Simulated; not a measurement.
## Single-point calculation, with input and output: Sr3Ti2O7

- system: Sr3Ti2O7 (I4/mmm, 12 atoms in the cell)
- method: DFT, PBE, plane waves, PAW, no spin polarisation

The structure derives from an entry of the Crystallography Open Database.

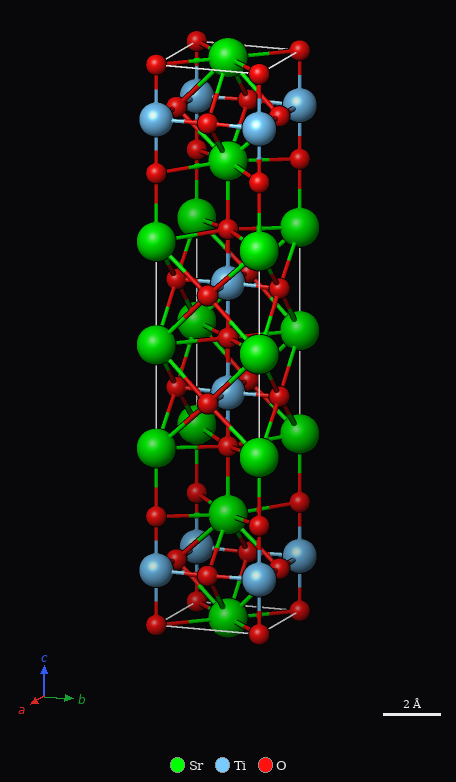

Figure 1. The structure (ball-and-stick view of the cell 2 times as large as that of the calculation, set on its symmetry axes, seen slightly off an axis).

### Key numbers

```tsv
quantity	value
outcome	converged
space group (tolerance 0.01 Å)	I4/mmm (139)
electrons treated	96
free energy	−19623.8359 eV
Fermi energy	9.083 eV
gap on the k-point mesh	1.90 eV
gap on the band path	1.90 eV
pressure	0.00 GPa
largest force (length of the vector)	0.001 eV/Å
hardware	2 threads of Arm Neoverse V1, 24 GiB of memory available, shared host
wall time	36 s (CPU time 72 s)
peak memory	0.84 GiB
```

These settings are looser than, or depart from, a standard set-up, so the numbers are not reference values for this system.

### The input
```yaml
crystal:
  lattice:
    - [-1.9669291132, 1.9669291132, 10.2308879208]
    - [1.9669291132, -1.9669291132, 10.2308879208]
    - [1.9669291132, 1.9669291132, -10.2308879208]
  atoms:
    - { symbol: Sr, position: [0.5, 0.5, 0.0] }
    - { symbol: Sr, position: [0.3157566738, 0.3157566738, 0.0] }
    - { symbol: Sr, position: [0.6842433262, 0.6842433262, 0.0] }
    - { symbol: Ti, position: [0.0978140997, 0.0978140997, 0.0] }
    - { symbol: Ti, position: [0.9021859003, 0.9021859003, 0.0] }
    - { symbol: O, position: [0.0, 0.0, 0.0] }
    - { symbol: O, position: [0.1937798727, 0.1937798727, 0.0] }
    - { symbol: O, position: [0.8062201273, 0.8062201273, 0.0] }
    - { symbol: O, position: [0.5963355036, 0.0963355036, 0.5] }
    - { symbol: O, position: [0.0963355036, 0.5963355036, 0.5] }
    - { symbol: O, position: [0.4036644964, 0.9036644964, 0.5] }
    - { symbol: O, position: [0.9036644964, 0.4036644964, 0.5] }
basis:
  ecutwfc: 420
kpoints:
  mp_grid: { grid: [4, 4, 4] }
  band_path:
    path:
      - [[0.0, 0.0, 0.0], [0.0, 0.0, 0.5], [0.25, 0.25, 0.25], [0.0, 0.5, 0.0], [0.0, 0.0, 0.0], [0.5, 0.5, -0.5], [0.2592404, 0.7407596, -0.2592404]]
      - [[-0.2592404, 0.2592404, 0.2592404], [0.0, 0.0, 0.0]]
      - [[0.0, 0.0, 0.5], [-0.0184808, 0.0184808, 0.5]]
      - [[0.5, 0.5, -0.0184808], [0.5, 0.5, -0.5]]
    npoints: 10
hamiltonian:
  xc: pbe
scf:
  occupations: { method: fixed }
  n_extra_bands: 30
output:
  forces: true
  stress: true
  eigenvalues: true
  populations: true
  dos: { projected: true, de: 0.02, nscf_kmesh: { grid: [6, 6, 6] } }
  bader: false
  write_density: true
  write_potential: true
  elf: true
  volumetric_format: npy
```

Run as:
```bash
dft run input.yaml --threads 2 --pin off --max-ram 5120MiB --backend cpu --events-out ev --progress --plain --runs-dir out
```

### Log
```
basis.fft_grid_basis auto: the FFT boxes are laid along the combinations [[1, -1, 0], [0, 1, 0], [1, 0, 1]] of the cell's own vectors, 5.563, 10.602 and 3.934 Å long. The dense box has 40×72×27 points. Along the cell's own vectors, as sized, it would have 72×72×72, 4.80 times as many. Of the 16 symmetry operations that the crystal satisfies within crystal.symmetry.tolerance (time reversal apart; of a slab, those that keep its plane) the dense box along the cell's own vectors carries 16, and the one as laid loses 14 of those. basis.fft_grid_basis: typed keeps the cell's own vectors: state it where this run's energies or levels are differenced outside the engine with another run's, or held beside a run that keeps those vectors. Those combinations have planes normal to reciprocal vector 3, as the cell's own vectors have. Each planar average written beside output.write_density, output.write_potential has a row for each plane of the box: 27. The volumetric files lie along those combinations, not along the cell's own vectors: a cube or XSF file states them, and fields.json those of NumPy files.
scf.n_extra_bands = 30 over 48 filled bands (N_el = 96.0): the run solves 78 bands
Engine: dft, aarch64-unknown-linux-gnu
Pseudopotentials: kind: paw
Pseudopotential: Sr, paw, valence charge 10, recommended cutoff 420 eV (normal), Sr.paw
Pseudopotential: Ti, paw, valence charge 12, recommended cutoff 420 eV (normal), Ti.paw
Pseudopotential: O, paw, valence charge 6, recommended cutoff 420 eV (normal), O.paw
Functional definition: PBE
  parameter kappa = 0.804
  parameter beta = 0.06672455060314922
  exchange = pbe_x(kappa = kappa, mu = beta*pi^2/3)
  correlation = pbe_c(beta = beta)
Crystal: 12 atoms, lattice volume = 158.325 Å³
Basis set: ecut = 420 eV, 3079 PW (Γ), FFT grids on a1−a2, a2, a1+a3, exchange–correlation on 80×144×54 points (8 copies of the dense FFT grid, shifted against one another)
Bands: 78, of which v1, the nominal top of the filled ones, is band 48 counted from 1 (47 counted from 0)
Symmetry: 16 space group operations
Space group: I4/mmm (ITA 139), of the structure as read, at distance tolerance 5.4e-5 Å
k-points: 13 of 64
Non-local potential: Sr, projectors of the file, l = 0: 3, l = 1: 2, l = 2: 2
Non-local potential: Ti, projectors of the file, l = 0: 3, l = 1: 2, l = 2: 3, l = 3: 1
Non-local potential: O, projectors of the file, l = 0: 2, l = 1: 2, l = 2: 1
PAW form: soft (Blöchl's): semilocal exchange-correlation on the pseudo side does not see the compensation charge
PAW one-centre angular grid: Sr, 110 points (default); XC on 64 Gauss nodes
PAW one-centre angular grid: Ti, 590 points (default); XC on 64 Gauss nodes
PAW one-centre angular grid: O, 110 points (default); XC on 64 Gauss nodes
Initial density: superposition of atomic densities (neutral atoms: chi_scale 0, normalization atom), corrected by the library's trained network
Initial wavefunctions: pseudopotential atomic-orbital guess
Functional: x = pbe(κ = 0.804, μ = 0.2195149727645171), c = pbe(β = 0.06672455060314922)
SCF iter   1: F=—  HF=-19623.832273 eV  |F-HF|=—  |Δ(HF+E_count)|=         —  Δρ=1.53e-3  dr2=3.12e-3  ethr=1.77e-3  ⟨swp⟩=4.4  Hψ=3820  notcnv=0  defer=338
preconditioner: auto → Resta (q_TF=auto, 2.510 Å⁻¹)  ε∞=3.7  [insulator: Δε(μ)=1.905 eV  Ē_g=15.450 eV  n_scr=44 (ndim 8)  ℏωp=25.4 eV  f_vac=0.017  ε∞_Penn≈3.7]
SCF iter   2: F=—  HF=-19623.835374 eV  |F-HF|=—  |Δ(HF+E_count)|=   3.10e-3  Δρ=9.19e-4  dr2=9.75e-4  ethr=3.25e-6  ⟨swp⟩=3.1  Hψ=2044  notcnv=0  defer=364
SCF iter   3: F=—  HF=-19623.835496 eV  |F-HF|=—  |Δ(HF+E_count)|=   1.22e-4  Δρ=4.62e-4  dr2=1.29e-4  ethr=1.02e-6  ⟨swp⟩=2.0  Hψ=1057  notcnv=0  defer=364
SCF iter   4: F=—  HF=-19623.835680 eV  |F-HF|=—  |Δ(HF+E_count)|=   1.84e-4  Δρ=1.78e-4  dr2=3.31e-5  ethr=1.35e-7  ⟨swp⟩=2.0  Hψ=1158  notcnv=0  defer=337
SCF iter   5: F=—  HF=-19623.835900 eV  |F-HF|=—  |Δ(HF+E_count)|=   2.20e-4  Δρ=5.17e-5  dr2=5.69e-6  ethr=3.44e-8  ⟨swp⟩=2.1  Hψ=1211  notcnv=0  defer=310
SCF iter   6: F=—  HF=-19623.835901 eV  |F-HF|=—  |Δ(HF+E_count)|=   1.82e-6  Δρ=2.95e-5  dr2=1.56e-6  ethr=5.93e-9  ⟨swp⟩=2.0  Hψ=1094  notcnv=0  defer=310
SCF iter   7: F=—  HF=-19623.835903 eV  |F-HF|=—  |Δ(HF+E_count)|=   1.30e-6  Δρ=9.23e-6  dr2=1.53e-7  ethr=1.63e-9  ⟨swp⟩=2.0  Hψ=1113  notcnv=0  defer=310
SCF iter   8: F=-19623.835903 eV  HF=-19623.835903 eV  |F-HF|=4.04e-8  |Δ(HF+E_count)|=   2.35e-7  Δρ=6.39e-6  dr2=6.38e-8  ethr=1.04e-10  ⟨swp⟩=20.0  Hψ=9785  notcnv=0
SCF 1 converged in 8 iterations: F = -19623.835903 eV  dr2 = 6.38e-8
  greatest PAW one-centre occupation: 0.999 electrons in one spin orbital (limit 2), on the Ti atom at site 4 (counted from 0), in its partial waves of l = 0
```

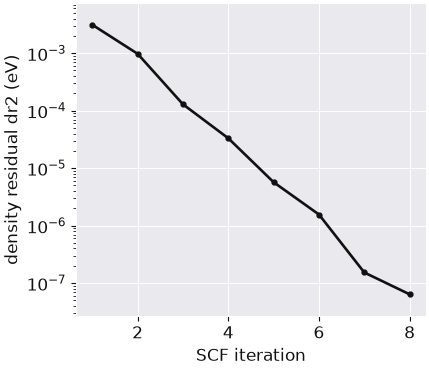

Figure 2. Convergence of the self-consistent field: density residual dr2 against the SCF iteration. The residual falls at every step.

```
NSCF: frozen V_eff on 94 k-points
NSCF: frozen V_eff on 30 k-points
SCF converged after 8 iterations
Free energy (F): -19623.835903 eV
Harris-Foulkes:  -19623.835903 eV  (|F-HF|=4.04e-8)
Internal energy: -19623.835903 eV  (E = F + TS)
E sigma→0 (E₀):  -19623.835903 eV
Fermi energy:    9.082820 eV
--- Per-component energies (eV) ---
  E_band       = -519.946992
  E_kinetic    = 2514.213999
  E_local      = -6488.670023  (includes V_loc(G=0)·N_el)
  E_nonlocal   = 945.739699
  E_hartree    = 2307.325408
  E_xc         = -1241.212401
  E_vxc        = -1402.156717  (∫ρ·V_xc dr)
  E_paw        = -11279.170861  (= ΣΔE_a)
  E_vpaw       = -703.746660  (= ΣTr[D̂ρ^β])
  E_aug_tail   = 0.017389  (compensation charges beyond the density's cutoff)
  E_ewald      = -6382.079114
  E_smearing   = -0.000000  (= −TS)
  E_closure    = 0.000000  (closes the sum)
  Σ components = -19623.835903   (vs F -19623.835903, Δ=0.00e0)
--- Forces (eV/Å), atoms counted from 1 ---
  atom   1  Sr    -0.00000000     0.00000000     0.00000000
  atom   2  Sr     0.00000000     0.00000000     0.00060833
  atom   3  Sr     0.00000000     0.00000000    -0.00060833
  atom   4  Ti     0.00000000     0.00000000     0.00069922
  atom   5  Ti     0.00000000     0.00000000    -0.00069922
  atom   6  O      0.00000000    -0.00000000    -0.00000000
  atom   7  O     -0.00000000     0.00000000    -0.00059272
  atom   8  O      0.00000000    -0.00000000     0.00059272
  atom   9  O      0.00000000    -0.00000000    -0.00029671
  atom  10  O      0.00000000     0.00000000    -0.00029671
  atom  11  O      0.00000000     0.00000000     0.00029671
  atom  12  O      0.00000000     0.00000000     0.00029671
  max |Σ_I F_I| component: 1.12e-18 eV/Å
--- Stress (GPa, compression-positive) ---
       -0.000561      -0.000000       0.000000
       -0.000000      -0.000561      -0.000000
       -0.000000      -0.000000       0.008676
  P = ⅓ Tr σ = 0.0025 GPa (0.025 kbar)
--- Band table (eV; the first three rows and the last of 13) ---
  k-point 0: bands = ["-47.2653", "-47.2649", "-23.6415", "-23.6004", "-23.5769", "-23.5432", "-23.5432", "-23.5421", "-23.5421", "-23.4326", "-23.4292", "-8.4763", "-8.2821", "-7.3278", "-7.3109", "-7.1524", "-6.7003", "-6.6808", "-5.6271", "-5.6271", "-5.5624", "-5.5624", "-5.4996", "-5.4996", "-5.4321", "-5.0935", "-5.0168", "5.7591", "6.2996", "6.2996", "6.3077", "6.3077", "6.5580", "6.6406", "7.2210", "7.2820", "7.4255", "7.4255", "7.6116", "7.7067", "7.7067", "8.0909", "8.0909", "8.4442", "8.4442", "8.7832", "8.7832", "8.8005", "10.9867", "11.0568", "11.5219", "11.5219", "12.5147", "12.5147", "13.3583", "13.3587", "13.5993", "13.9799", "14.1437", "14.8816", "15.0412", "15.1066", "15.9118", "16.2988", "16.3974", "16.8683", "16.8683", "16.8996", "17.4158", "17.7500", "17.9833", "18.0147", "18.0147", "18.7479", "18.7479", "19.0106", "22.9800", "23.3631"]
  k-point 1: bands = ["-47.2642", "-47.2637", "-23.6486", "-23.6133", "-23.5826", "-23.5746", "-23.5734", "-23.5083", "-23.5016", "-23.4629", "-23.4510", "-8.0093", "-7.9722", "-7.3836", "-7.2866", "-7.2108", "-6.9200", "-6.8623", "-5.6427", "-5.6179", "-5.5957", "-5.4437", "-5.4412", "-5.3782", "-5.2300", "-5.0424", "-4.9517", "5.2586", "5.4399", "5.7918", "5.8016", "5.8088", "5.8616", "6.1311", "6.1669", "6.1915", "6.3201", "6.5972", "7.0266", "7.6886", "7.7047", "8.0545", "8.1931", "8.1989", "8.2014", "8.4144", "8.6127", "8.7402", "12.2089", "12.2815", "12.3932", "12.4802", "12.7025", "12.8238", "14.4428", "15.1180", "15.2844", "15.4535", "15.4678", "15.8875", "16.3783", "16.6016", "16.6371", "16.8055", "16.8070", "17.2897", "17.3530", "17.3824", "17.9017", "17.9685", "18.3877", "18.4402", "18.7332", "18.8111", "20.1580", "20.2874", "22.0061", "22.6108"]
  k-point 2: bands = ["-47.2630", "-47.2626", "-23.6058", "-23.6058", "-23.6045", "-23.6045", "-23.5613", "-23.5260", "-23.5234", "-23.4882", "-23.4635", "-7.4416", "-7.4267", "-7.2676", "-7.2458", "-7.0941", "-6.8926", "-6.6992", "-5.8669", "-5.7731", "-5.7633", "-5.5932", "-5.4322", "-5.3395", "-5.2842", "-5.2825", "-5.2084", "4.6014", "4.6228", "4.7790", "5.0063", "5.0138", "5.1891", "5.7889", "5.8204", "5.9173", "6.1323", "6.1755", "7.1954", "7.7452", "7.8589", "7.9709", "8.0794", "8.5693", "8.8211", "8.8954", "8.9333", "9.0828", "12.9742", "13.0679", "13.1862", "13.3238", "13.3479", "13.4365", "14.8964", "15.0353", "15.1740", "16.0924", "16.1026", "16.6265", "16.7751", "16.9574", "17.2796", "17.2968", "17.2973", "17.4631", "18.1181", "18.5467", "18.7668", "18.9396", "18.9737", "19.0053", "19.2302", "19.9582", "20.3234", "20.5154", "20.8835", "21.2126"]
  k-point 12: bands = ["-47.2653", "-47.2649", "-23.6336", "-23.6157", "-23.5693", "-23.5432", "-23.5432", "-23.5421", "-23.5421", "-23.4367", "-23.4255", "-8.4411", "-8.3371", "-7.3279", "-7.3109", "-7.0053", "-6.8837", "-6.6179", "-5.6338", "-5.6338", "-5.5438", "-5.5438", "-5.5115", "-5.5115", "-5.4979", "-5.0751", "-4.9739", "5.6487", "6.2786", "6.2786", "6.3215", "6.3215", "6.4163", "6.7762", "7.2620", "7.4388", "7.4388", "7.6360", "7.7071", "7.8989", "7.8989", "7.9022", "7.9022", "8.3474", "8.4203", "8.4203", "8.7548", "8.7548", "10.9905", "11.0528", "11.7249", "11.7249", "12.3429", "12.3429", "13.3493", "13.3626", "13.7466", "14.0043", "14.1052", "14.8856", "14.9876", "15.7242", "15.7508", "15.9471", "16.6930", "16.8240", "16.9391", "16.9568", "16.9568", "17.3329", "17.7571", "17.7571", "17.7932", "18.9504", "18.9504", "20.4680", "21.7201", "24.3230"]
--- Löwdin populations: 12 sites ---
  site symbol       q [e]
     0     Sr      8.2713
     1     Sr      8.2941
     2     Sr      8.2941
     3     Ti     10.8061
     4     Ti     10.8061
     5      O      6.9066
     6      O      7.0643
     7      O      7.0643
     8      O      6.8918
     9      O      6.8918
    10      O      6.8918
    11      O      6.8918
  spilling = 0.009644 (of n_electrons = 96.000000)
```
